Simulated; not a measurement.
**InGaN2: density, localisation and related maps**

The calculation's input:

```
crystal:
  lattice:
    - [-3.396401974, 0.0, 0.0]
    - [-1.698200987, -2.941370391, 0.0]
    - [-1.698200987, 0.0, 11.1221139203]
  atoms:
    - { symbol: In, position: [-0.0493640774, 0.0, 0.0987281547] }
    - { symbol: In, position: [-0.2993640774, 0.0, 0.5987281547] }
    - { symbol: Ga, position: [0.2428618862, 0.6666666667, 0.847609561] }
    - { symbol: Ga, position: [0.4928618862, 0.6666666667, 0.347609561] }
    - { symbol: "N", position: [0.3303519598, 0.6666666667, 0.6726294138] }
    - { symbol: "N", position: [0.5803519598, 0.6666666667, 0.1726294138] }
    - { symbol: "N", position: [-0.4506161852, 0.0, 0.9012323704] }
    - { symbol: "N", position: [-0.2006161852, 0.0, 0.4012323704] }
basis:
  ecutwfc: 520.0
kpoints:
  mp_grid: { grid: [11, 11, 3] }
hamiltonian:
  xc: pbe
  pseudopotentials: { kind: paw, paw: { folder: soft_1 } }
scf:
  occupations: { method: gaussian, width: 0.03 }
output:
  forces: true
  stress: true
  eigenvalues: true
  write_density: true
  write_potential: true
  elf: true
  volumetric_format: npy
```

Run with:

```sh
dft run input.yaml --threads 2 --pin off --max-ram 4096MiB --backend cpu --events-out ev --progress --plain --runs-dir out
```

Below, planes, directions and counts refer to the conventional cell (a = 5.88 Å, b = 3.40 Å, c = 11.50 Å, α = 90.00°, β = 104.81°, γ = 90.00°).

Space group Cm; a point of a scan over the structure, not its minimum; a structure from a database of computed crystals, not necessarily the ambient phase; not relaxed (largest force 0.6 eV/Å); PAW files of the earlier set (soft_1).

All numbers below come from an electronic-structure code, DFT PBE, scalar-relativistic, plane waves, PAW.

The density is the valence pseudo-density of a PAW calculation; it isn't the true density close to the nuclei.

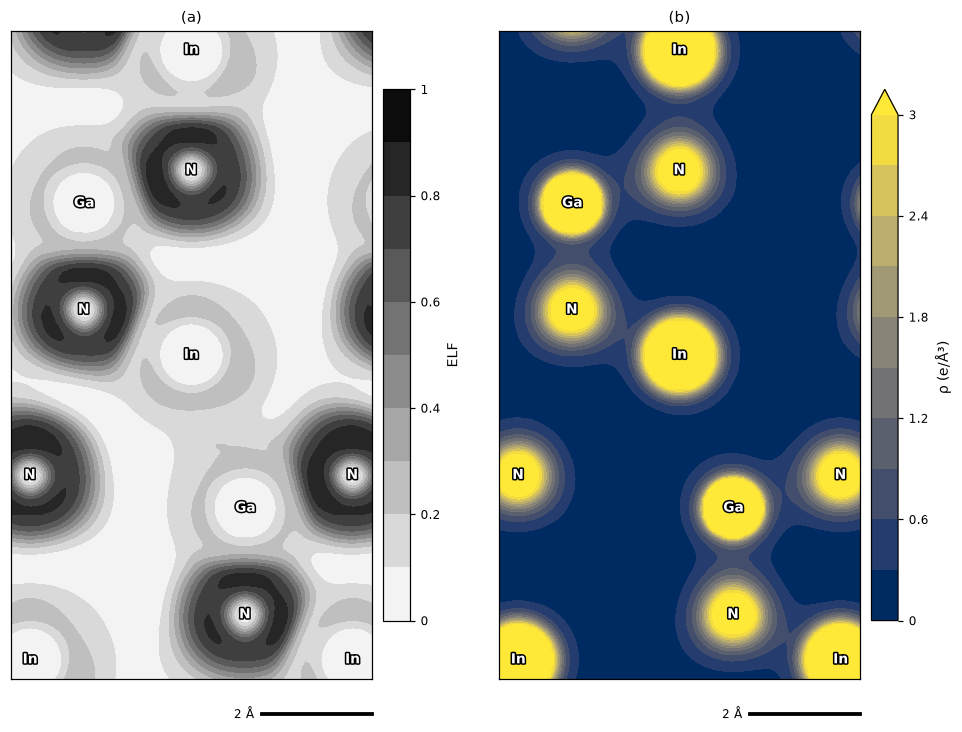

Figure 1. (a) ELF; (b) valence charge density (pseudo) on the (010) plane of the conventional cell.

**Interpret the plot.**

- Atoms in the plane: In, Ga and N.
- Ga–N (1.95 Å): the density is about 0.73 e/Å³ at the midpoint; the ELF peaks at about 0.85 in the valence shell of N, 0.7 Å from its nucleus, and is about 0.45 at the midpoint.
- In–N (2.13 Å): ρ at the midpoint is about 0.6 e/Å³; the ELF peaks at about 0.85 in the valence shell of N, 0.7 Å from its nucleus, and is about 0.25 at the midpoint: no shared electron pair shows on this line.
- Ga–N (2.05 Å): the density is about 0.61 e/Å³ at the midpoint; the ELF peaks at about 0.85 in the valence shell of N, 0.7 Å from its nucleus, and is about 0.45 at the midpoint.
- In–N (2.20 Å): ρ is about 0.52 e/Å³ halfway; the ELF peaks at about 0.85 in the valence shell of N, 0.7 Å from its nucleus, and is about 0.25 at the midpoint (no localised pair shows between them).
- Between the atoms the lowest density in this plane is 0.02 e/Å³.
- The ELF also peaks beside N, away from the bonds: lone-pair regions.

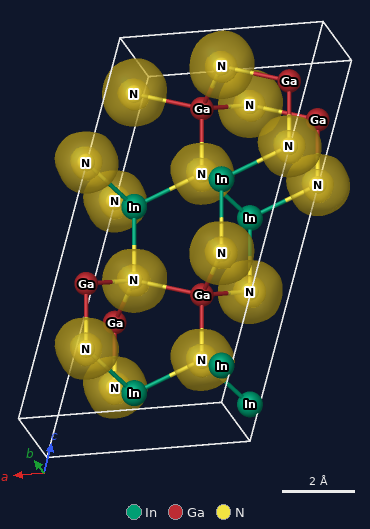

Figure 2. Isosurface of the electron localisation function at 0.7 (yellow), seen at an oblique angle. Core shells and regions of very low density are left out. Sticks mark near contacts.

**What do the ELF domains correspond to?**

The surface consists of eight regions wrapped around N (the valence shell of each), counted in one cell of 16 atoms. Regions shared between cells count once.

The PBE single point behind this (8 atoms in its input) took 3.2 min of wall time on 2 threads of Arm Neoverse N1, with a peak memory of 1 GiB. The host was shared, and the program was a development build.
